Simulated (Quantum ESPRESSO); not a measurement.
# Bands by layer and vacuum level of bilayer T-PtS2, part 5 of 8

Aim: the bands that angle-resolved photoemission would see on bilayer T-PtS2, and the vacuum level. Spin–orbit coupling is left out of the bands unless a step names it.

Quantum ESPRESSO 7.5; DFT, PBE, plane waves, ultrasoft GBRV pseudopotentials, scalar-relativistic.

So far, gap on the k-mesh (eV): step 2 (the crystal that the slab is cut from: self-consistent run) 0.837.

## 6. Self-consistent run

The self-consistent run comes first.

The input, scf.in:

```
&control
  calculation = 'scf'
  prefix = 'pes'
  outdir = './tmp'
  pseudo_dir = './pp'
  tprnfor = .true.
/
&system
  ibrav = 0
  nat = 6
  ntyp = 2
  ecutwfc = 40.0
  ecutrho = 200.0
  occupations = 'smearing'
  nbnd = 36
  smearing = 'fd'
  degauss = 0.00147
/
&electrons
  conv_thr = 6e-09
  mixing_beta = 0.3
  electron_maxstep = 120
  mixing_mode = 'local-TF'
/
ATOMIC_SPECIES
S 32.0600 s_pbe_v1.4.uspp.F.UPF
Pt 195.0840 pt_pbe_v1.4.uspp.F.UPF
CELL_PARAMETERS angstrom
 3.546858360 -0.000000000 0.000000000
 -1.773429180 3.071669450 0.000000000
 0.000000000 0.000000000 22.326415200
ATOMIC_POSITIONS crystal
S 0.333333330 0.666666670 0.667867430
Pt 0.000000000 0.000000000 0.611949390
S 0.666666670 0.333333330 0.557167050
S 0.333333330 0.666666670 0.442832950
Pt 0.000000000 0.000000000 0.388050610
S 0.666666670 0.333333330 0.332132570
K_POINTS automatic
12 12 1 0 0 0
```

Started as:

```
$ OMP_NUM_THREADS=1 mpirun -n 8 pw.x -nk 8 -in scf.in > scf.out
```

What it wrote:

```text
[banner, memory and clock lines left out]
Program PWSCF v.7.5 starts

          URL

     Message from routine setup:
     using ibrav=0 with symmetry is DISCOURAGED, use correct ibrav instead

     G-vector sticks info

     bravais-lattice index     =            0
     lattice parameter (alat)  =       6.7026  a.u.
     unit-cell volume          =    1641.4737 (a.u.)^3
     number of atoms/cell      =            6
     number of atomic types    =            2
     number of electrons       =        56.00
     number of Kohn-Sham states=           36
     kinetic-energy cutoff     =      40.0000  Ry
     charge density cutoff     =     200.0000  Ry
     scf convergence threshold =      6.0E-09
     mixing beta               =       0.3000
     number of iterations used =            8  local-TF  mixing
     Exchange-correlation=  SLA  PW   PBX  PBC
                           (   1   4   3   4   0   0   0)

     celldm(1)=   6.702591  celldm(2)=   0.000000  celldm(3)=   0.000000
     celldm(4)=   0.000000  celldm(5)=   0.000000  celldm(6)=   0.000000

     crystal axes: (cart. coord. in units of alat)
               a(1) = (   1.000000  -0.000000   0.000000 )
               a(2) = (  -0.500000   0.866025   0.000000 )
               a(3) = (   0.000000   0.000000   6.294702 )

     reciprocal axes: (cart. coord. in units 2 pi/alat)
               b(1) = (  1.000000  0.577350 -0.000000 )
               b(2) = (  0.000000  1.154701 -0.000000 )
               b(3) = ( -0.000000 -0.000000  0.158864 )

     PseudoPot. # 1 for S  read from file:
     ./pp/s_pbe_v1.4.uspp.F.UPF
     Pseudo is Ultrasoft + core correction, Zval =  6.0
     Generated by new atomic code, or converted to UPF format
     Using radial grid of  907 points,  6 beta functions with:
                l(1) =   0
                l(2) =   0
                l(3) =   1
                l(4) =   1
                l(5) =   2
                l(6) =   2
     Q(r) pseudized with  8 coefficients,  rinner =    1.300   1.300   1.300
                                                       1.300   1.300

     PseudoPot. # 2 for Pt read from file:
     ./pp/pt_pbe_v1.4.uspp.F.UPF
     Pseudo is Ultrasoft + core correction, Zval = 16.0
     Generated by new atomic code, or converted to UPF format
     Using radial grid of  985 points,  6 beta functions with:
                l(1) =   0
                l(2) =   0
                l(3) =   1
                l(4) =   1
                l(5) =   2
                l(6) =   2
     Q(r) pseudized with  8 coefficients,  rinner =    1.300   1.300   1.300
                                                       1.300   1.300

     atomic species   valence    mass     pseudopotential
     S                 6.00    32.06000     S ( 1.00)
     Pt               16.00   195.08400     Pt( 1.00)

     12 Sym. Ops., with inversion, found

   Cartesian axes

     site n.     atom                  positions (alat units)
         1        S      tau(   1) = (  -0.0000000   0.5773503   4.2040262  )
         2        Pt     tau(   2) = (   0.0000000   0.0000000   3.8520388  )
         3        S      tau(   3) = (   0.5000000   0.2886751   3.5072004  )
         4        S      tau(   4) = (  -0.0000000   0.5773503   2.7875013  )
         5        Pt     tau(   5) = (   0.0000000   0.0000000   2.4426628  )
         6        S      tau(   6) = (   0.5000000   0.2886751   2.0906754  )

     number of k points=    19  Fermi-Dirac smearing, width (Ry)=  0.0015
                       cart. coord. in units 2pi/alat
        k(    1) = (   0.0000000   0.0000000   0.0000000), wk =   0.0138889
        k(    2) = (   0.0000000   0.0962250   0.0000000), wk =   0.0833333
        k(    3) = (   0.0000000   0.1924501   0.0000000), wk =   0.0833333
        k(    4) = (   0.0000000   0.2886751   0.0000000), wk =   0.0833333
        k(    5) = (   0.0000000   0.3849002   0.0000000), wk =   0.0833333
        k(    6) = (   0.0000000   0.4811252   0.0000000), wk =   0.0833333
        k(    7) = (   0.0000000  -0.5773503   0.0000000), wk =   0.0416667
        k(    8) = (   0.0833333   0.1443376   0.0000000), wk =   0.0833333
        k(    9) = (   0.0833333   0.2405626   0.0000000), wk =   0.1666667
        k(   10) = (   0.0833333   0.3367877   0.0000000), wk =   0.1666667
        k(   11) = (   0.0833333   0.4330127   0.0000000), wk =   0.1666667
        k(   12) = (   0.0833333   0.5292377   0.0000000), wk =   0.1666667
        k(   13) = (   0.1666667   0.2886751   0.0000000), wk =   0.0833333
        k(   14) = (   0.1666667   0.3849002   0.0000000), wk =   0.1666667
        k(   15) = (   0.1666667   0.4811252   0.0000000), wk =   0.1666667
        k(   16) = (   0.1666667   0.5773503   0.0000000), wk =   0.0833333
        k(   17) = (   0.2500000   0.4330127   0.0000000), wk =   0.0833333
        k(   18) = (   0.2500000   0.5292377   0.0000000), wk =   0.1666667
        k(   19) = (   0.3333333   0.5773503   0.0000000), wk =   0.0277778

     Dense  grid:    78177 G-vectors     FFT dimensions: (  32,  32, 192)

     Smooth grid:    56239 G-vectors     FFT dimensions: (  27,  27, 180)

     Initial potential from superposition of free atoms

     starting charge      54.9998, renormalised to      56.0000

     negative rho (up, down):  3.696E-01 0.000E+00
     Starting wfcs are   40 randomized atomic wfcs

     per-process dynamical memory:    83.0 Mb

     Self-consistent Calculation

     iteration #  1     ecut=    40.00 Ry     beta= 0.30
     Davidson diagonalization with overlap
     ethr =  1.00E-02,  avg # of iterations =  5.3

     negative rho (up, down):  3.441E-01 0.000E+00

     total energy              =    -518.19996191 Ry
     estimated scf accuracy    <       4.31646526 Ry

     iteration #  2     ecut=    40.00 Ry     beta= 0.30
     Davidson diagonalization with overlap
     ethr =  7.71E-03,  avg # of iterations =  1.0

     negative rho (up, down):  3.139E-01 0.000E+00

     total energy              =    -517.49369413 Ry
     estimated scf accuracy    <       1.93553177 Ry

     iteration #  3     ecut=    40.00 Ry     beta= 0.30
     Davidson diagonalization with overlap
     ethr =  3.46E-03,  avg # of iterations =  2.0

     negative rho (up, down):  3.411E-01 0.000E+00

     total energy              =    -517.90673215 Ry
     estimated scf accuracy    <       0.11135718 Ry

     iteration #  4     ecut=    40.00 Ry     beta= 0.30
     Davidson diagonalization with overlap
     ethr =  1.99E-04,  avg # of iterations =  6.0

     negative rho (up, down):  3.632E-01 0.000E+00

[...]
negative rho (up, down):  3.517E-01 0.000E+00

     total energy              =    -517.93764095 Ry
     estimated scf accuracy    <       0.00034589 Ry

     iteration #  9     ecut=    40.00 Ry     beta= 0.30
     Davidson diagonalization with overlap
     ethr =  6.18E-07,  avg # of iterations =  7.5

     negative rho (up, down):  3.495E-01 0.000E+00

     total energy              =    -517.93761145 Ry
     estimated scf accuracy    <       0.00009710 Ry

     iteration # 10     ecut=    40.00 Ry     beta= 0.30
     Davidson diagonalization with overlap
     ethr =  1.73E-07,  avg # of iterations =  4.6

     negative rho (up, down):  3.454E-01 0.000E+00

     total energy              =    -517.93747326 Ry
     estimated scf accuracy    <       0.00008945 Ry

     iteration # 11     ecut=    40.00 Ry     beta= 0.30
     Davidson diagonalization with overlap
     ethr =  1.60E-07,  avg # of iterations =  8.0

     negative rho (up, down):  3.451E-01 0.000E+00

     total energy              =    -517.93747949 Ry
     estimated scf accuracy    <       0.00002288 Ry

     iteration # 12     ecut=    40.00 Ry     beta= 0.30
     Davidson diagonalization with overlap
     ethr =  4.09E-08,  avg # of iterations =  4.5

     negative rho (up, down):  3.445E-01 0.000E+00

     total energy              =    -517.93747501 Ry
     estimated scf accuracy    <       0.00000930 Ry

     iteration # 13     ecut=    40.00 Ry     beta= 0.30
     Davidson diagonalization with overlap
     ethr =  1.66E-08,  avg # of iterations =  2.3

     negative rho (up, down):  3.444E-01 0.000E+00

     total energy              =    -517.93747692 Ry
     estimated scf accuracy    <       0.00000205 Ry

     iteration # 14     ecut=    40.00 Ry     beta= 0.30
     Davidson diagonalization with overlap
     ethr =  3.65E-09,  avg # of iterations =  2.0

     negative rho (up, down):  3.444E-01 0.000E+00

     total energy              =    -517.93747747 Ry
     estimated scf accuracy    <       0.00000025 Ry

     iteration # 15     ecut=    40.00 Ry     beta= 0.30
     Davidson diagonalization with overlap
     ethr =  4.40E-10,  avg # of iterations =  2.7

     negative rho (up, down):  3.444E-01 0.000E+00

     total energy              =    -517.93747755 Ry
     estimated scf accuracy    <       0.00000006 Ry

     iteration # 16     ecut=    40.00 Ry     beta= 0.30
     Davidson diagonalization with overlap
     ethr =  1.01E-10,  avg # of iterations =  2.9

     negative rho (up, down):  3.444E-01 0.000E+00

     End of self-consistent calculation

          k = 0.0000 0.0000 0.0000 (  7021 PWs)   bands (ev):

   -51.8743 -51.8743 -51.8743 -51.8743 -51.7938 -51.7938 -13.2833 -13.0335
   -11.1280 -10.6849  -4.7454  -4.6356  -4.6356  -4.6188  -4.6188  -3.9566
    -1.9445  -1.9445  -1.9307  -1.9307  -0.4690   0.1422   0.1428   0.5881
     0.5881   0.7367   0.7367   1.3582   3.9997   3.9997   4.3209   4.3209
     6.4041   6.4874   6.8984   7.1711

          k = 0.0000 0.0962 0.0000 (  7017 PWs)   bands (ev):

   -51.8757 -51.8757 -51.8747 -51.8747 -51.7936 -51.7936 -13.1955 -12.9458
   -11.1351 -10.7158  -4.7701  -4.6160  -4.5829  -4.5625  -4.5253  -3.8715
    -2.0887  -2.0587  -2.0233  -1.9989  -0.4563  -0.2503  -0.0365   0.6318
     0.6322   0.7822   0.8202   1.6080   3.5990   3.8688   3.8995   4.2195
     6.5684   6.7221   7.2521   7.3825

          k = 0.0000 0.1925 0.0000 (  7024 PWs)   bands (ev):

   -51.8797 -51.8797 -51.8757 -51.8756 -51.7931 -51.7931 -12.9424 -12.6942
   -11.1550 -10.7999  -4.7945  -4.5365  -4.4425  -4.4121  -4.2646  -3.6647
    -2.5654  -2.4779  -2.1805  -2.1366  -0.8590  -0.7632   0.1692   0.6495
     0.7080   0.8158   0.8575   1.5868   3.0775   3.1804   3.6317   4.0211
     6.9607   7.1454   7.6075   7.8840

          k = 0.0000 0.2887 0.0000 (  6990 PWs)   bands (ev):

   -51.8850 -51.8850 -51.8770 -51.8770 -51.7924 -51.7924 -12.5591 -12.3173
   -11.1813 -10.9134  -4.7702  -4.4137  -4.2715  -4.2260  -3.8889  -3.6382
    -3.2055  -2.9394  -2.2606  -2.1998  -1.1647  -1.0397   0.2975   0.3711
     0.4504   0.6394   0.6698   1.1963   2.6015   3.2870   3.5186   3.9330
     7.0630   7.4264   7.5554   7.8689

          k = 0.0000 0.3849 0.0000 (  7012 PWs)   bands (ev):

[...]
6.7674   6.9110   8.1174   8.3233

          k = 0.0000 0.4811 0.0000 (  7018 PWs)   bands (ev):

[...]
6.5641   6.7792   7.6716   8.2715

          k = 0.0000-0.5774 0.0000 (  7050 PWs)   bands (ev):

[...]
6.5428   6.7463   7.5108   7.9964

          k = 0.0833 0.1443 0.0000 (  7015 PWs)   bands (ev):

[...]
6.8422   7.0231   7.7311   7.8335

          k = 0.0833 0.2406 0.0000 (  7021 PWs)   bands (ev):

[...]
7.2947   7.4667   7.7122   8.1615

          k = 0.0833 0.3368 0.0000 (  7001 PWs)   bands (ev):

[...]
7.1516   7.4508   7.9659   8.1942

          k = 0.0833 0.4330 0.0000 (  7016 PWs)   bands (ev):

[...]
6.9255   7.0037   8.1542   8.7268

          k = 0.0833 0.5292 0.0000 (  7034 PWs)   bands (ev):

[...]
6.7743   6.9328   7.8314   8.4555

          k = 0.1667 0.2887 0.0000 (  7005 PWs)   bands (ev):

[...]
7.7113   7.9365   7.9688   7.9818

          k = 0.1667 0.3849 0.0000 (  7004 PWs)   bands (ev):

[...]
7.4392   7.7496   8.4456   8.5772

          k = 0.1667 0.4811 0.0000 (  7002 PWs)   bands (ev):

[...]
7.2504   7.4402   8.5766   9.1709

          k = 0.1667 0.5774 0.0000 (  7034 PWs)   bands (ev):

[...]
7.2051   7.3408   8.4717   9.2481

          k = 0.2500 0.4330 0.0000 (  6987 PWs)   bands (ev):

[...]
7.4235   8.0224   8.7643   9.0568

          k = 0.2500 0.5292 0.0000 (  7018 PWs)   bands (ev):

   -51.8920 -51.8920 -51.8860 -51.8860 -51.7908 -51.7907 -11.4000 -11.2879
   -11.1505 -11.1406  -4.8253  -4.8219  -4.3385  -4.1927  -3.8129  -3.7146
    -2.7448  -2.6191  -2.5933  -2.5164  -1.4131  -1.3954  -1.3886  -1.1130
    -0.1706  -0.0785   0.2641   0.6190   2.7719   3.1197   3.3621   3.7893
     7.3239   8.0224   9.1469   9.7032

          k = 0.3333 0.5774 0.0000 (  6999 PWs)   bands (ev):

   -51.8895 -51.8895 -51.8894 -51.8894 -51.7907 -51.7906 -11.2971 -11.2971
   -11.1228 -11.1228  -4.5988  -4.3851  -4.3851  -4.3299  -4.1815  -4.1815
    -2.5749  -2.5749  -2.4795  -2.4795  -1.6560  -1.5336  -1.5279  -1.0681
     0.0512   0.0512   0.3511   0.3511   2.8276   2.8276   3.5625   3.5625
     7.3066   8.2975   9.7941   9.7941

     the Fermi energy is     2.1116 ev

!    total energy              =    -517.93747756 Ry
     estimated scf accuracy    <          3.1E-09 Ry
     smearing contrib. (-TS)   =      -0.00000000 Ry
     internal energy E=F+TS    =    -517.93747756 Ry

     The total energy is F=E-TS. E is the sum of the following terms:
     one-electron contribution =   -2610.42301047 Ry
     hartree contribution      =    1316.99056359 Ry
     xc contribution           =    -147.49418122 Ry
     ewald contribution        =     922.98915054 Ry

     convergence has been achieved in  16 iterations

     negative rho (up, down):  3.444E-01 0.000E+00

     Forces acting on atoms (cartesian axes, Ry/au):

     atom    1 type  1   force =    -0.00000000   -0.00000000    0.00261371
     atom    2 type  2   force =     0.00000000    0.00000000    0.00343992
     atom    3 type  1   force =    -0.00000000   -0.00000000    0.00105480
     atom    4 type  1   force =     0.00000000   -0.00000000   -0.00105480
     atom    5 type  2   force =     0.00000000   -0.00000000   -0.00343992
     atom    6 type  1   force =    -0.00000000   -0.00000000   -0.00261371

     Total force =     0.006289     Total SCF correction =     0.000134

     XML data file, charge density, pseudopotentials, collected wavefunctions

                                        0.00s GPU  (     254 calls)
```

It took 61 s on 8 MPI ranks of Arm Neoverse N1, shared host; 8.1 min of CPU time.

Numbers from this step:

```
free energy       : -7046.8984 eV
Fermi energy      : 2.112 eV
gap on the k-mesh : 0.9105 eV
```

## 7. Planar potential and vacuum level

pp.x writes the bare plus Hartree potential and average.x takes its planar mean, whose flat part in the vacuum is the vacuum level.

The input, pp.in:

```
&inputpp
  prefix = 'pes'
  outdir = './tmp'
  filplot = 'v.dat'
  plot_num = 11
/
```

The input, average.in:

```
1
v.dat
1.0
400
3
3.779
```

Started as:

```
$ OMP_NUM_THREADS=1 pp.x -in pp.in > pp.out
$ OMP_NUM_THREADS=1 average.x < average.in > average.out
```

What it wrote:

```text
[banner, memory and clock lines left out]
Program POST-PROC v.7.5 starts

          URL

     ./tmp/pes.save/

     IMPORTANT: XC functional enforced from input :
     Exchange-correlation= PBE
                           (   1   4   3   4   0   0   0)
     Any further DFT definition will be discarded
     Please, verify this is what you really want

     G-vector sticks info

     negative rho (up, down):  3.444E-01 0.000E+00

     Calling punch_plot, plot_num =  11
     Writing data to file  v.dat
     Message from routine chdens:
     namelist plot not found or invalid, exiting
```

The job ended after 2.9 s (1 MPI rank).

This step gave:

```yaml
ionisation_potential_upper_face: 5.640 eV
upper_vacuum_level_less_the_lowest_empty_level_kohn_sham_affinity: 4.730 eV
ionisation_potential_lower_face: 5.640 eV
```

The planar mean, electrostatic potential oscillates, so the rows of the table below give means over windows of 2 Å about each position, cut where the curve ends. Its maxima inside the range that stand out by 2 % of the span (Å: eV): 7.9: -8.74, 9.4: -9.32, 11.2: 4.03, 12.9: -9.32, 14.4: -8.74. Its minima: 7.5: -10.9, 8.7: -15.1, 9.8: -11.1, 12.5: -11.1, 13.7: -15.1, 14.8: -10.9.

From the valence-band maximum. Planar mean, electrostatic potential against z; means over each step:

| z (Å) | planar mean, electrostatic potential (eV) |
| --- | --- |
| 0 | 5.64 |
| 2 | 5.64 |
| 4 | 5.64 |
| 6 | 3.82 |
| 8 | -11.3 |
| 10 | -6.17 |
| 12 | -3.71 |
| 14 | -11.8 |
| 16 | 1.64 |
| 18 | 5.63 |
| 20 | 5.64 |
| 22 | 5.64 |

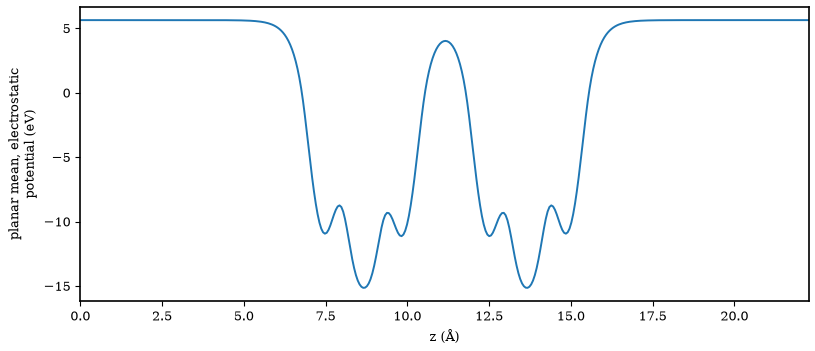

Planar mean, electrostatic potential against z.

(Continued in part 6 of 8.)

[Logs are printed without paths, hosts, clocks, repeated set-up lines and the standing remarks that a program may print on its own settings, such as how far it seeks lower states.]

[Hosts, paths, dates, database ids (printed as entryN), source tags and the programs' standing remarks are cut or masked in the printed files.]

[Maps of the electrostatic potential energy from the unnamed code leave out the sawtooth potential of an applied field or a dipole correction, so their vacuum need not be flat; work functions include it.]
